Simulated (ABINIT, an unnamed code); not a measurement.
# RbCl (Pm-3m): a worked LO-TO splitting

Aim: work out the LO frequency and the static dielectric constant of RbCl (Pm-3m) from one linear-response run, then check them.

Program: ABINIT 10.8.3. Level of theory: DFT LDA, scalar-relativistic, plane waves, PseudoDojo norm-conserving pseudopotentials. Results are calculated unless marked as measured.

## (1) The relaxed structure

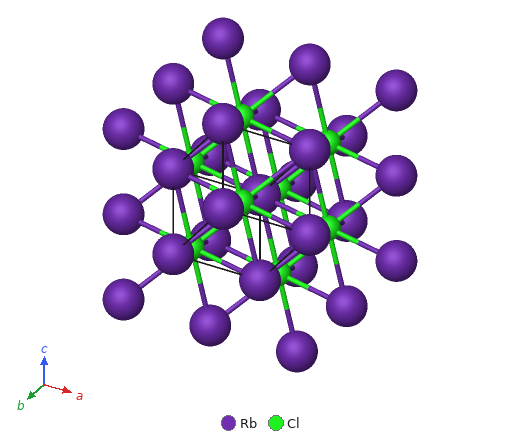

The cell as given, from a free direction (rubidium purple, chlorine green). 2×2×2 cells are drawn. Some periodic images of atoms are drawn too.

This is the cell after its relaxation at this level of theory, not the database cell from which that began.

## (2) What the response run gave

A linear-response run on the relaxed cell, with the response to an electric field; only its zone-centre results are used. Cutoff 24 Ha, k mesh 6×6×6 with shifts.

Numbers of over 12 decimals in the logs are rounded to 6 here.

What it wrote:

```text
[banners, grids, parts of the stress and lines that vanish by symmetry left out]
- input  file    -> dfpt_gamma.abi
- output file    -> dfpt_gamma.abo
- root for input  files -> dfpt_gammai
[...]
DATASET    1 : space group Pm -3 m (#221); Bravais cP (primitive cubic)
[...]
nfft =       32768          nkpt =         108
[...]
DATASET    2 : space group Pm -3 m (#221); Bravais cP (primitive cubic)
[...]
nfft =       32768          nkpt =         108
[...]
== DATASET  1 ==================================================================
[...]
cutoff_energies: {ecut:  24.0, pawecutdg:  -1.0, }
[...]
- 17.00000   7.00000  180309                  znucl, zion, pspdat
[...]
Perturbation : derivative vs k along direction   1
[...]
-ETOT  1  -12.017994079974     -1.202E+01 5.912E-01 0.000E+00
 ETOT  2  -12.047443755861     -2.945E-02 4.460E-03 0.000E+00
 ETOT  3  -12.047690595065     -2.468E-04 1.641E-05 0.000E+00
 ETOT  4  -12.047693145871     -2.551E-06 1.015E-07 0.000E+00
 ETOT  5  -12.047693174422     -2.855E-08 2.985E-09 0.000E+00
[...]
At SCF step   12   max residual=  1.00E-20 < tolwfr=  1.00E-20 =>converged.
[...]
Perturbation : derivative vs k along direction   2
[...]
-ETOT  1  -12.017621951287     -1.202E+01 3.388E-01 0.000E+00
[...]
At SCF step   12   max residual=  1.00E-20 < tolwfr=  1.00E-20 =>converged.
[...]
Perturbation : derivative vs k along direction   3
[...]
-ETOT  1  -12.017994083897     -1.202E+01 5.913E-01 0.000E+00
[...]
At SCF step   12   max residual=  1.00E-20 < tolwfr=  1.00E-20 =>converged.
[...]
1        1       0.8850575456    0.0000000000
     1        2       0.0000000000    0.0000000000
     1        3       0.0000000000    0.0000000000
     2        1       0.0000000000    0.0000000000
     2        2       0.8850575456   -0.0000000000
     2        3       0.0000000000    0.0000000000
     3        1       0.0000000000    0.0000000000
     3        2       0.0000000000    0.0000000000
     3        3       0.8850575456   -0.0000000000
[...]
== DATASET  2 ==================================================================
[...]
cutoff_energies: {ecut:  24.0, pawecutdg:  -1.0, }
[...]
Perturbation : displacement of atom   1   along direction   1
[...]
-ETOT  1   1.091019     -9.664E+02 3.790E+00 4.088E+01
[...]
At SCF step   10       vres2   =  6.32E-14 < tolvrs=  1.00E-10 =>converged.
[...]
At SCF step    8       vres2   =  2.07E-11 < tolvrs=  1.00E-10 =>converged.
[...]
-ETOT  1  0.927110     -1.695E+01 7.597E-01 1.241E+03
[...]
ETOT  7  0.167550     -8.582E-11 1.047E-12 1.178E-09
 ETOT  8  0.167550     -1.425E-12 1.741E-14 1.621E-11
 At SCF step    8       vres2   =  1.62E-11 < tolvrs=  1.00E-10 =>converged.
[...]
Dielectric tensor, in cartesian coordinates,
[...]
1    4   1    4         2.9024804982        -0.0000000000
   1    4   2    4        -0.0000000000        -0.0000000000
   1    4   3    4        -0.0000000000        -0.0000000000
   2    4   1    4        -0.0000000000        -0.0000000000
   2    4   2    4         2.9024804982        -0.0000000000
   2    4   3    4        -0.0000000000        -0.0000000000
   3    4   1    4        -0.0000000000        -0.0000000000
   3    4   2    4        -0.0000000000        -0.0000000000
   3    4   3    4         2.9024804982        -0.0000000000
  Effective charges, in cartesian coordinates,
[...]
1    1   1    4         1.2342601738         0.0000000000
   2    1   1    4         0.0000000000         0.0000000000
   3    1   1    4         0.0000000000         0.0000000000
   1    2   1    4        -1.2331124514         0.0000000000
   2    2   1    4         0.0000000000         0.0000000000
[...]
Effective charges, in cartesian coordinates,
[...]
Rigid-atom elastic tensor , in cartesian coordinates,
[...]
Rigid-atom proper piezoelectric tensor, in cartesian coordinates,
[...]
2    4   2    6         0.0000000000         0.0000000000
   2    4   3    6         0.0000000000         0.0000000000
   3    4   1    5         0.0000000000         0.0000000000
   3    4   2    5         0.0000000000         0.0000000000
   3    4   3    5         0.0000000000         0.0000000000
   3    4   1    6         0.0000000000         0.0000000000
   3    4   2    6         0.0000000000         0.0000000000
   3    4   3    6         0.0000000000         0.0000000000
  Phonon wavevector (reduced coordinates) :  0.00000  0.00000  0.00000
 Phonon energies in Hartree :
[...]
Phonon frequencies in cm-1    :
- -5.255056E-01 -5.255055E-01 -5.255053E-01  1.201043E+02  1.201043E+02
-  1.201043E+02
  Phonon at Gamma, with non-analyticity in the
[...]
Phonon energies in Hartree :
[...]
Phonon frequencies in cm-1    :
- -5.255056E-01 -5.255055E-01 -5.242822E-01  1.201043E+02  1.201043E+02
-  1.827585E+02
  Phonon at Gamma, with non-analyticity in the
[...]
Phonon energies in Hartree :
[...]
Phonon frequencies in cm-1    :
- -5.255056E-01 -5.255053E-01 -5.242824E-01  1.201043E+02  1.201043E+02
-  1.827585E+02
  Phonon at Gamma, with non-analyticity in the
[...]
Phonon energies in Hartree :
[...]
Phonon frequencies in cm-1    :
- -5.255055E-01 -5.255053E-01 -5.242825E-01  1.201043E+02  1.201043E+02
-  1.827585E+02
[...]
fcart2     0.0000000000E+00  0.0000000000E+00  0.0000000000E+00
           strten2     0.0000000000E+00  0.0000000000E+00  0.0000000000E+00
================================================================================
```

```
                       quantity   value
             cell volume Ω (Å³)  54.243
                 mass of Rb (u)  85.468
                 mass of Cl (u)  35.450
     Born charge of Rb, raw (e)   1.234
     Born charge of Cl, raw (e)  -1.233
                             ε∞   2.902
ω(TO) after the sum rule (cm⁻¹)   120.1
```

## (3) The calculation

The charges must sum to zero over the cell; taking off their mean, 0.001 e, leaves Z* = 1.234 e on Rb. In the polar mode Rb moves against Cl, so the reduced mass is μ = 85.47 × 35.45 / 120.92 = 25.057 u.

A longitudinal wave builds up a field that adds to the restoring force: ω(LO)² = ω(TO)² + 4π Z*² / (μ Ω ε∞), in Hartree atomic units. With μ = 45676 electron masses and Ω = 366.05 bohr³ the second term is 3.9412e-07 Ha², or 18984 cm⁻² (1 Ha = 219474.6 cm⁻¹).

So ω(LO) = √(14426 + 18984) = 182.8 cm⁻¹, and by the Lyddane-Sachs-Teller relation ε₀ = ε∞ (ω(LO)/ω(TO))² = 6.72.

## (4) Check against the program

The analysis program adds the same non-analytic term to the full matrix.

What it wrote:

```text
[banners, grids, parts of the stress and lines that vanish by symmetry left out]
-outvars_anaddb: echo values of input variables ----------------------

 Flags :
[...]
Dielectric Tensor and Effective Charges
[...]
Effective charge tensors after
[...]
Phonon wavevector (reduced coordinates) :  0.00000  0.00000  0.00000
 Phonon energies in Hartree :
[...]
Phonon energies in meV     :
-  0.000000E+00  0.000000E+00  0.000000E+00  1.489136E+01  1.489136E+01
-  1.489136E+01
 Phonon frequencies in cm-1    :
-  0.000000E+00  0.000000E+00  0.000000E+00  1.201070E+02  1.201070E+02
-  1.201070E+02
 Phonon frequencies in Thz     :
-  0.000000E+00  0.000000E+00  0.000000E+00  3.600716E+00  3.600716E+00
-  3.600716E+00
 Phonon energies in Kelvin  :
-  0.000000E+00  0.000000E+00  0.000000E+00  1.728071E+02  1.728071E+02
-  1.728071E+02
[...]
-  1  0.00000000E+00  0.00000000E+00  2.12995258E-03
-     0.00000000E+00  0.00000000E+00  0.00000000E+00
-  2  0.00000000E+00  0.00000000E+00  2.12995338E-03
-     0.00000000E+00  0.00000000E+00  0.00000000E+00
[...]
-  1  0.00000000E+00  2.12995258E-03  0.00000000E+00
-     0.00000000E+00  0.00000000E+00  0.00000000E+00
-  2  0.00000000E+00  2.12995338E-03  0.00000000E+00
-     0.00000000E+00  0.00000000E+00  0.00000000E+00
[...]
-  1  2.12995258E-03  0.00000000E+00  0.00000000E+00
-     0.00000000E+00  0.00000000E+00  0.00000000E+00
-  2  2.12995338E-03  0.00000000E+00  0.00000000E+00
-     0.00000000E+00  0.00000000E+00  0.00000000E+00
[...]
-  1  0.00000000E+00  0.00000000E+00 -1.37180851E-03
-     0.00000000E+00  0.00000000E+00  0.00000000E+00
-  2  0.00000000E+00  0.00000000E+00  3.30709399E-03
-     0.00000000E+00  0.00000000E+00  0.00000000E+00
[...]
-  1  0.00000000E+00  1.37180851E-03  0.00000000E+00
-     0.00000000E+00  0.00000000E+00  0.00000000E+00
-  2  0.00000000E+00 -3.30709399E-03  0.00000000E+00
-     0.00000000E+00  0.00000000E+00  0.00000000E+00
[...]
-  1  1.37180851E-03  0.00000000E+00  0.00000000E+00
-     0.00000000E+00  0.00000000E+00  0.00000000E+00
-  2 -3.30709399E-03  0.00000000E+00  0.00000000E+00
-     0.00000000E+00  0.00000000E+00  0.00000000E+00
[...]
-     1          0.000000    -0.000000    -0.000000     0.000000
-     2         -0.000000    -0.000000     0.000000     0.000000
-     3         -0.000000     0.000000    -0.000000     0.000000
-     4          0.000000     0.000009    -1.612227     1.612227
-     5          0.000001     1.612227     0.000009     1.612227
-     6          1.612227    -0.000001    -0.000000     1.612227
[...]
-   1     Real    0.0000E+00  0.0000E+00  0.0000E+00  0.0000E+00  0.0000E+00  0.0000E+00  0.0000E+00
[...]
-  5.479613E+00
 Phonon energies in Kelvin  :
-  0.000000E+00  0.000000E+00  0.000000E+00  1.728071E+02  1.728071E+02
-  2.629800E+02
[...]
-  1  0.00000000E+00  0.00000000E+00  2.12995258E-03
-     0.00000000E+00  0.00000000E+00  0.00000000E+00
-  2  0.00000000E+00  0.00000000E+00  2.12995338E-03
-     0.00000000E+00  0.00000000E+00  0.00000000E+00
[...]
Phonon at Gamma, with non-analyticity in the
[...]
Phonon energies in Hartree :
[...]
Phonon energies in meV     :
-  0.000000E+00  0.000000E+00  0.000000E+00  1.489136E+01  1.489136E+01
-  2.266186E+01
 Phonon frequencies in cm-1    :
-  0.000000E+00  0.000000E+00  0.000000E+00  1.201070E+02  1.201070E+02
-  1.827802E+02
 Phonon frequencies in Thz     :
-  0.000000E+00  0.000000E+00  0.000000E+00  3.600716E+00  3.600716E+00
-  5.479613E+00
 Phonon energies in Kelvin  :
-  0.000000E+00  0.000000E+00  0.000000E+00  1.728071E+02  1.728071E+02
-  2.629800E+02
[...]
Phonon at Gamma, with non-analyticity in the
[...]
Phonon energies in Hartree :
[...]
Phonon energies in meV     :
-  0.000000E+00  0.000000E+00  0.000000E+00  1.489136E+01  1.489136E+01
-  2.266186E+01
 Phonon frequencies in cm-1    :
-  0.000000E+00  0.000000E+00  0.000000E+00  1.201070E+02  1.201070E+02
-  1.827802E+02
 Phonon frequencies in Thz     :
-  0.000000E+00  0.000000E+00  0.000000E+00  3.600716E+00  3.600716E+00
-  5.479613E+00
 Phonon energies in Kelvin  :
-  0.000000E+00  0.000000E+00  0.000000E+00  1.728071E+02  1.728071E+02
-  2.629800E+02
[...]
-  1  6.55079225E-07 -2.12995161E-03 -1.96589853E-06
-     0.00000000E+00  0.00000000E+00  0.00000000E+00
-  2  6.55232430E-07 -2.12995227E-03 -1.96574632E-06
-     0.00000000E+00  0.00000000E+00  0.00000000E+00
[...]
-  1  2.12995246E-03  6.54717079E-07  4.89878160E-07
-     0.00000000E+00  0.00000000E+00  0.00000000E+00
-  2  2.12995312E-03  6.54564382E-07  4.89725401E-07
-     0.00000000E+00  0.00000000E+00  0.00000000E+00
[...]
-  1  1.51208921E-04  8.85530907E-04 -1.03673983E-03
-     0.00000000E+00  0.00000000E+00  0.00000000E+00
-  2 -3.64527635E-04 -2.13479791E-03  2.49932554E-03
-     0.00000000E+00  0.00000000E+00  0.00000000E+00
[...]
-  1  1.10982353E-03 -6.85862530E-04 -4.23960997E-04
-     0.00000000E+00  0.00000000E+00  0.00000000E+00
-  2 -2.67551242E-03  1.65344640E-03  1.02206602E-03
-     0.00000000E+00  0.00000000E+00  0.00000000E+00
[...]
Direction                     Dielectric constant
[...]
Elastic Tensor (clamped ion) (unit:10^2GP):
[...]
Elastic Tensor (relaxed ion) (unit:10^2GP):
[...]
0.0000000  -0.0000000   0.0000000   0.0000000   7.4257639  -0.0000000
  -0.0000000  -0.0000000   0.0000000  -0.0000000  -0.0000000   7.4257620
-
```

```
    quantity  by hand  program
ω(LO) (cm⁻¹)    182.8    182.8
          ε₀     6.72     6.72
```

## (5) Summary of results

```json
{
 "TO mode": "120.1 cm⁻¹",
 "LO mode": "182.8 cm⁻¹",
 "static dielectric constant": "6.722"
}
```

In words: The LO mode of RbCl (Pm-3m) lies at 183 cm⁻¹, 63 cm⁻¹ above the TO mode; the formula meets the program within 0.1 cm⁻¹, as it must for a cubic crystal with one polar mode. ω(LO)² − ω(TO)² goes with Z*²/ε∞: an error of 5 % in ε∞ would move the LO mode by 2.5 cm⁻¹, and semilocal functionals tend to overestimate ε∞. These are harmonic values at zero temperature, at the volume of this functional, for the structure held cubic; stability elsewhere in the zone is no part of this calculation.

Measured cost of this study's runs, whether or not they are used above (ABINIT, LDA, RbCl, 2 atoms, k-mesh 6×6×6, cutoff 24 Ha), on shared hosts:

| run | hardware | wall time |
| --- | --- | --- |
| single point | 2 MPI ranks of Arm Neoverse N1 | 6.4 s |
| zone-centre linear response | 2 MPI ranks of Arm Neoverse N1 | 3 min |
| zone-centre analysis | 1 thread of Arm Neoverse N1 | 0.54 s |

Each time is that of one step. Some steps read the files of earlier runs, which need not all be listed here.

[Host names and launcher messages were left out of these logs when they were recorded.]

[Logs are printed without paths, hosts, clocks, repeated set-up lines and the standing remarks that a program may print on its own settings, such as how far it seeks lower states.]

[Hosts, paths, dates, database ids (printed as entryN), source tags and the programs' standing remarks are cut or masked in the printed files.]
